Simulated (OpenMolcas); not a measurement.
# Pm³⁺ among point charges: CASSCF levels and susceptibility, part 2 of 2

Aim: the splitting of the states of Pm³⁺ in the field of 8 point charges, its lowest levels with spin-orbit coupling and its magnetic susceptibility.

OpenMolcas 26.06; ANO-RCC-VTZP, DKH2, active space 4 electrons in 7 orbitals (4f), orbitals: highest spin of each parity. Surroundings: 8 point charges of -1 e arranged as a cube (Oh), 2.7 Å from the ion.

## Step 6: State interaction with spin-orbit coupling

a.inp reads:

```
&RASSI
NrOfJobIphs=3 33 106 31
1 2 3 4 5 6 7 8 9 10 11 12 13 14 15 16 17 18 19 20 21 22 23 24 25 26 27
28 29 30 31 32 33
1 2 3 4 5 6 7 8 9 10 11 12 13 14 15 16 17 18 19 20 21 22 23 24 25 26 27
28 29 30 31 32 33 34 35 36 37 38 39 40 41 42 43 44 45 46 47 48 49 50 51
52 53 54 55 56 57 58 59 60 61 62 63 64 65 66 67 68 69 70 71 72 73 74 75
76 77 78 79 80 81 82 83 84 85 86 87 88 89 90 91 92 93 94 95 96 97 98 99
100 101 102 103 104 105 106
1 2 3 4 5 6 7 8 9 10 11 12 13 14 15 16 17 18 19 20 21 22 23 24 25 26 27
28 29 30 31
IphNames
JOB001
JOB002
JOB003
EJob
SpinOrbit
DIPRint=1.0
SOCoupling=1000.0
Subsets=2
Property=9
'ANGMOM' 1 'ANGMOM' 2 'ANGMOM' 3 'MLTPL  1' 1 'MLTPL  1' 2 'MLTPL  1' 3
'AMFI' 1 'AMFI' 2 'AMFI' 3
SOProperty=3
'ANGMOM' 1 'ANGMOM' 2 'ANGMOM' 3
```

Command:

```bash
$ OMP_NUM_THREADS=1 MOLCAS_MEM=2252 MOLCAS_PROJECT=a pymolcas a.inp > a.log
```

Standard output:

```text
SPIN-FREE ENERGIES:
  (Shifted by EMIN (a.u.) =     -10015.6048158171)

 SF State       Relative EMIN(au)   Rel lowest level(eV)    D:o, cm**(-1)      L_eff

     1             0.0000000000        0.0000000000              0.0000         6.0
     2             0.0000000000        0.0000000000              0.0000         6.0
     3             0.0000268332        0.0007301696              5.8892         6.0
     4             0.0000268332        0.0007301696              5.8892         6.0
     5             0.0000268332        0.0007301696              5.8892         6.0
     6             0.0003231583        0.0087935848             70.9250         6.0
     7             0.0004003423        0.0108938684             87.8650         6.0
     8             0.0004003423        0.0108938684             87.8650         6.0
     9             0.0004003423        0.0108938684             87.8650         6.0
    10             0.0004694801        0.0127752049            103.0390         6.0
    11             0.0004694801        0.0127752049            103.0390         6.0
    12             0.0004694801        0.0127752049            103.0390         6.0
    13             0.0005367243        0.0146050129            117.7974         6.0
    14             0.0690764626        1.8796663053          15160.5312         3.0
    15             0.0690764626        1.8796663053          15160.5312         3.0
    16             0.0690764626        1.8796663053          15160.5312         3.0
    17             0.0692581628        1.8846106188          15200.4098         0.0
    18             0.0692988472        1.8857176965          15209.3389         3.0
    19             0.0692988472        1.8857176965          15209.3389         3.0
    20             0.0692988472        1.8857176965          15209.3389         3.0
    21             0.0697472352        1.8979189576          15307.7487         3.0
    34             0.0825353320        2.2459007986          18114.4116         7.0
    35             0.0825353320        2.2459007986          18114.4116         7.0
    36             0.0825353320        2.2459007986          18114.4116         7.0
    37             0.0825518305        2.2463497451          18118.0326         7.0
    38             0.0825518305        2.2463497451          18118.0326         7.0
    39             0.0825636375        2.2466710302          18120.6239         7.0
    40             0.0825636375        2.2466710302          18120.6239         7.0
    41             0.0825636375        2.2466710302          18120.6239         7.0
    42             0.0825860278        2.2472802998          18125.5380         7.0
    43             0.0826406656        2.2487670713          18137.5296         7.0
    44             0.0826406656        2.2487670713          18137.5296         7.0
    45             0.0826406656        2.2487670713          18137.5296         7.0
    46             0.0826470619        2.2489411246          18138.9335         7.0
    47             0.0826470619        2.2489411246          18138.9335         7.0
    48             0.0826470619        2.2489411246          18138.9335         7.0
    49             0.1051913021        2.8624011517          23086.8223         5.0
    50             0.1051913021        2.8624011517          23086.8223         5.0
    51             0.1051913021        2.8624011517          23086.8223         5.0
    52             0.1053990997        2.8680556110          23132.4285         5.0
Eigenvalues of complex Hamiltonian:
   -----------------------------------
  (Shifted by EMIN (a.u.) =     -10015.6048158171)

 SO State       Relative EMIN(au)   Rel lowest level(eV)    D:o, cm**(-1)     J-value

     1            -0.0197994076        0.0000000000              0.0000         3.2
     2            -0.0196347739        0.0044799105             36.1329         1.6
     3            -0.0196347739        0.0044799105             36.1329         3.7
     4            -0.0196347739        0.0044799104             36.1329         3.8
     5            -0.0195132852        0.0077857875             62.7966         3.0
     6            -0.0195132852        0.0077857874             62.7966         3.3
     7            -0.0193870469        0.0112209056             90.5027         3.0
     8            -0.0193870469        0.0112209056             90.5027         3.5
     9            -0.0193870469        0.0112209057             90.5027         3.0
    10            -0.0124371214        0.2003380141           1615.8351         3.5
    11            -0.0124371214        0.2003380141           1615.8351         4.9
    12            -0.0124371214        0.2003380140           1615.8351         3.5
    13            -0.0124356051        0.2003792749           1616.1678         4.0
    14            -0.0124356051        0.2003792748           1616.1678         3.7
    15            -0.0124356051        0.2003792749           1616.1678         4.3
    16            -0.0123012876        0.2040342391           1645.6471         4.4
    17            -0.0123012876        0.2040342391           1645.6471         3.6
    18            -0.0122903929        0.2043307011           1648.0382         3.5
    19            -0.0122903929        0.2043307011           1648.0382         4.3
    20            -0.0122903928        0.2043307012           1648.0382         4.2
    21            -0.0044796263        0.4168724866           3362.3034         4.8
    22            -0.0044754623        0.4169857947           3363.2172         5.7
    23            -0.0044754623        0.4169857948           3363.2172         2.9
    24            -0.0044754623        0.4169857949           3363.2172         5.3
    25            -0.0044734267        0.4170411858           3363.6640         5.2
    26            -0.0044734267        0.4170411859           3363.6640         4.4
    27            -0.0043514020        0.4203616474           3390.4453         4.6
    28            -0.0043514020        0.4203616474           3390.4453         4.9
    29            -0.0043514020        0.4203616473           3390.4453         5.0
    30            -0.0043377578        0.4207329245           3393.4399         4.9
    31            -0.0043377578        0.4207329245           3393.4399         4.9
    32            -0.0043377578        0.4207329245           3393.4399         4.7
    33            -0.0043176913        0.4212789624           3397.8440         4.8
    34             0.0040025731        0.6476848901           5223.9309         6.8
    35             0.0040025731        0.6476848901           5223.9309         5.0
    36             0.0040025731        0.6476848901           5223.9309         4.9
    37             0.0040209257        0.6481842896           5227.9589         5.1
    38             0.0040209257        0.6481842896           5227.9589         6.5
    39             0.0040209257        0.6481842896           5227.9589         5.2
    40             0.0041214145        0.6509187293           5250.0136         5.6
    41             0.0041731309        0.6523260047           5261.3641         5.4
Weights of the five most important spin-orbit-free states for each spin-orbit state.

 SO State  Total energy (au)           Spin-free states, spin, and weights
 -------------------------------------------------------------------------------------------------------
    1        -0.019799       1 2.0  0.2060    2 2.0  0.2060    3 2.0  0.1886    4 2.0  0.1886    5 2.0  0.1886
    2        -0.019635       2 2.0  0.2259    4 2.0  0.1889    5 2.0  0.1236    6 2.0  0.1158    7 2.0  0.0724
    3        -0.019635       5 2.0  0.1901    1 2.0  0.1534    4 2.0  0.1213    6 2.0  0.1158    2 2.0  0.0773
    4        -0.019635       3 2.0  0.2872    1 2.0  0.1879    6 2.0  0.1158    9 2.0  0.0749    8 2.0  0.0726
    5        -0.019513       6 2.0  0.1606    9 2.0  0.1207   10 2.0  0.1085    8 2.0  0.1071   13 2.0  0.0860
    6        -0.019513       6 2.0  0.1606    7 2.0  0.1507    3 2.0  0.0949   11 2.0  0.0906   12 2.0  0.0862
    7        -0.019387       9 2.0  0.1716   13 2.0  0.1609   12 2.0  0.1553   10 2.0  0.1531   11 2.0  0.1200
    8        -0.019387       8 2.0  0.1779   12 2.0  0.1668   13 2.0  0.1609   11 2.0  0.1356   10 2.0  0.1260
    9        -0.019387       7 2.0  0.1729   11 2.0  0.1728   13 2.0  0.1609   10 2.0  0.1493   12 2.0  0.1063
   10        -0.012437       6 2.0  0.1837    7 2.0  0.1526    1 2.0  0.1217    4 2.0  0.1194    5 2.0  0.1180
   11        -0.012437       6 2.0  0.1837    8 2.0  0.1511    2 2.0  0.1457    3 2.0  0.1176    5 2.0  0.1074
   12        -0.012437       6 2.0  0.1837    9 2.0  0.1494    3 2.0  0.1198    4 2.0  0.1056    1 2.0  0.0986
```

Time for these steps: 97 s (1 thread of Arm Neoverse V2, shared host).

Spin-free states, with their symmetry labels:

```csv
state,degeneracy,E (cm-1),free-ion L (%)
5E,2,0,I (100)
5T2,3,6,I (100)
5A2,1,71,I (100)
5T2,3,88,I (100)
5T1,3,103,I (100)
5A1,1,118,I (100)
5T1,3,15161,F (100)
5A1,1,15200,S (100)
5T2,3,15209,F (100)
5A2,1,15308,F (100)
3T1,3,18114,K (100)
3E,2,18118,K (100)
3T2,3,18121,K (100)
3A2,1,18126,K (100)
3T2,3,18138,K (100)
3T1,3,18139,K (100)
3T1,3,23087,H (100)
3T2,3,23132,H (100)
3E,2,23210,H (100)
3T1,3,23231,H (100)
5T2,3,23754,G (100)
5E,2,23887,G (100)
5T1,3,23909,G (100)
5A1,1,23940,G (100)
```

With spin-orbit coupling:

```json
{"E (cm-1)": "0.0", "Degeneracy": "1", "Label": "A1", "2S+1": "5", "J": "4.00", "abs mJ (%)": "0 (58)"}
{"E (cm-1)": "36.1", "Degeneracy": "3", "Label": "T1", "2S+1": "5", "J": "4.00", "abs mJ (%)": "1 (58)"}
{"E (cm-1)": "62.8", "Degeneracy": "2", "Label": "E", "2S+1": "5", "J": "4.00", "abs mJ (%)": "2 (50)"}
{"E (cm-1)": "90.5", "Degeneracy": "3", "Label": "T2", "2S+1": "5", "J": "4.00", "abs mJ (%)": "3 (58)"}
{"E (cm-1)": "1616", "Degeneracy": "3", "Label": "T1", "2S+1": "5", "J": "5.00", "abs mJ (%)": "5 (35)"}
{"E (cm-1)": "1616", "Degeneracy": "3", "Label": "T2", "2S+1": "5", "J": "5.00", "abs mJ (%)": "2 (33)"}
{"E (cm-1)": "1646", "Degeneracy": "2", "Label": "E", "2S+1": "5", "J": "5.00", "abs mJ (%)": "2 (50)"}
{"E (cm-1)": "1648", "Degeneracy": "3", "Label": "T1", "2S+1": "5", "J": "5.00", "abs mJ (%)": "3 (55)"}
{"E (cm-1)": "3362", "Degeneracy": "1", "Label": "A2", "2S+1": "5", "J": "6.00", "abs mJ (%)": "2 (69)"}
{"E (cm-1)": "3363", "Degeneracy": "3", "Label": "T2", "2S+1": "5", "J": "6.00", "abs mJ (%)": "1 (51)"}
{"E (cm-1)": "3364", "Degeneracy": "2", "Label": "E", "2S+1": "5", "J": "6.00", "abs mJ (%)": "0 (44)"}
{"E (cm-1)": "3390", "Degeneracy": "3", "Label": "T2", "2S+1": "5", "J": "6.00", "abs mJ (%)": "5 (43)"}
{"E (cm-1)": "3393", "Degeneracy": "3", "Label": "T1", "2S+1": "5", "J": "6.00", "abs mJ (%)": "4 (33)"}
{"E (cm-1)": "3398", "Degeneracy": "1", "Label": "A1", "2S+1": "5", "J": "6.00", "abs mJ (%)": "4 (87)"}
{"E (cm-1)": "5224", "Degeneracy": "3", "Label": "T1", "2S+1": "5", "J": "7.00", "abs mJ (%)": "7 (34)"}
{"E (cm-1)": "5228", "Degeneracy": "3", "Label": "T2", "2S+1": "5", "J": "7.00", "abs mJ (%)": "7 (32)"}
{"E (cm-1)": "5250", "Degeneracy": "1", "Label": "A2", "2S+1": "5", "J": "7.00", "abs mJ (%)": "2 (54)"}
{"E (cm-1)": "5261", "Degeneracy": "3", "Label": "T2", "2S+1": "5", "J": "7.00", "abs mJ (%)": "3 (51)"}
{"E (cm-1)": "5267", "Degeneracy": "2", "Label": "E", "2S+1": "5", "J": "7.00", "abs mJ (%)": "4 (50)"}
{"E (cm-1)": "5274", "Degeneracy": "3", "Label": "T1", "2S+1": "5", "J": "7.00", "abs mJ (%)": "5 (54)"}
{"E (cm-1)": "7159", "Degeneracy": "1", "Label": "A1", "2S+1": "5", "J": "8.00", "abs mJ (%)": "0 (52)"}
{"E (cm-1)": "7166", "Degeneracy": "3", "Label": "T1", "2S+1": "5", "J": "8.00", "abs mJ (%)": "1 (51)"}
{"E (cm-1)": "7171", "Degeneracy": "2", "Label": "E", "2S+1": "5", "J": "8.00", "abs mJ (%)": "2 (43)"}
{"E (cm-1)": "7191", "Degeneracy": "3", "Label": "T2", "2S+1": "5", "J": "8.00", "abs mJ (%)": "7 (36)"}
```

The table of states holds 24 of 72 computed; the rest, higher up, is left out.

Powder χT (cm³ K/mol): 0.07 at 2 K, 0.17 at 5 K, 0.34 at 10 K, 0.60 at 20 K, 0.85 at 50 K, 0.92 at 100 K, 0.95 at 150 K, 0.97 at 200 K, 0.98 at 250 K, 1.00 at 300 K.

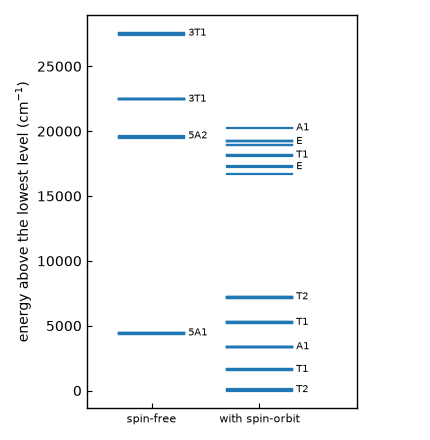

The states in the field without (left) and with (right) spin-orbit coupling.

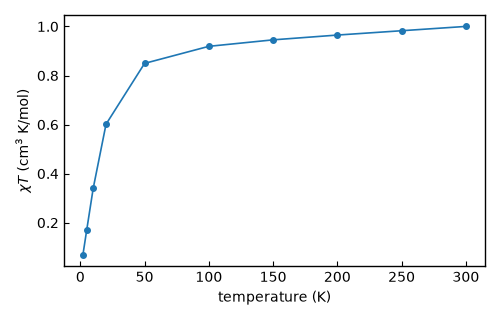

χT against temperature.

Stevens parameters of the J = 4 multiplet, 91 cm⁻¹ wide (cm⁻¹): B40 = -2.447e-02, B44 = -1.223e-01, B60 = 1.524e-04, B64 = -3.200e-03.

Orbitals of the lowest block (energies include the constant potential of the surroundings):

```csv
shell,space,energy (hartree),mean occupation,⟨r²⟩ (bohr²)
1s,inactive,-1666.3693,2.000,0.000698
2s,inactive,-274.9195,2.000,0.0115
2p,inactive,-245.7046,6.000,0.00920
3s,inactive,-61.4455,2.000,0.0769
3p,inactive,-52.0171,6.000,0.0769
3d,inactive,-38.8719,10.000,0.0653
4s,inactive,-12.6816,2.000,0.396
4p,inactive,-9.4690,6.000,0.445
4d,inactive,-4.7593,10.000,0.547
4f,RAS2,,4.000,1.02
5s,inactive,-1.3626,2.000,2.29
5p,inactive,-0.4560,6.000,3.00
```

## Step 7: What came out

This closing draws on all 2 parts.

| quantity | value |
| --- | --- |
| method | CASSCF |
| spin-free ground state | 5E, 2-fold in its orbital part |
| first state of the same spin within the active space | 5T2 at 5.89 cm⁻¹ |
| lowest level | 1-fold A1 |
| next level | 36.1 cm⁻¹ |
| χT at 300 K | 1.00 cm³ K/mol |
| effective moment at 300 K | 2.83 μB |

In words: The spin-free ground state (5E) comes to 100 % from free-ion I terms and keeps the highest spin of the shell. The triplets, singlets rest on orbitals optimised for another spin in at least one step, which raises them against the optimised states. Not all states of the active space went into the spin-orbit step. High states of lower spin are left out of the spin-orbit mixing, and CASSCF puts spin-flip levels too high. This is an electrostatic model: the charges have no orbitals.
